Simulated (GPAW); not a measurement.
# ZrSi₂: electron bands

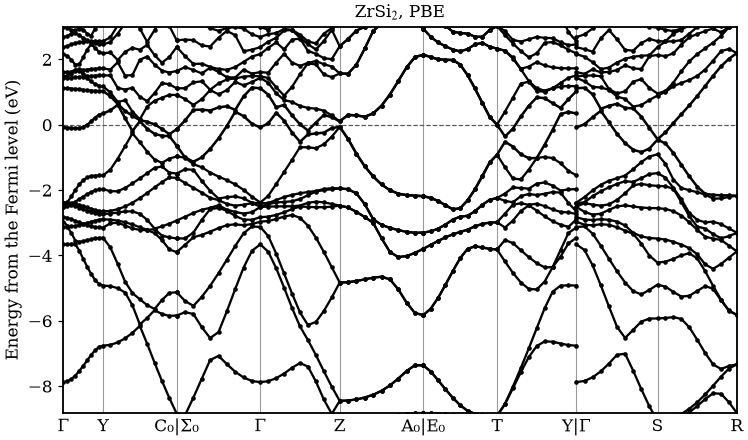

ZrSi₂ (space group Cmcm, No. 63); a = 3.706 Å, b = 14.735 Å and c = 3.672 Å. These bands were computed with PBE in GPAW (10 × 10 × 10 k-points). Dots are the computed points. Zero is the Fermi level.

Two bands cross the Fermi level on these lines, so there is no gap. The lowest of them runs from −2.59 eV between E₀ and T (about 40 % of the way from E₀) to 0.61 eV between Y and C₀ (about 20 % of the way from Y). Another, higher up, runs from −0.44 eV at S to 2.19 eV at R.

Run time: 7.3 min on 4 MPI ranks of Arm Neoverse V2, shared host (GPAW, SCF and bands, PBE, LCAO, ZrSi2, 6 atoms, k-mesh 10×10×10, dense mesh 14×14×14).
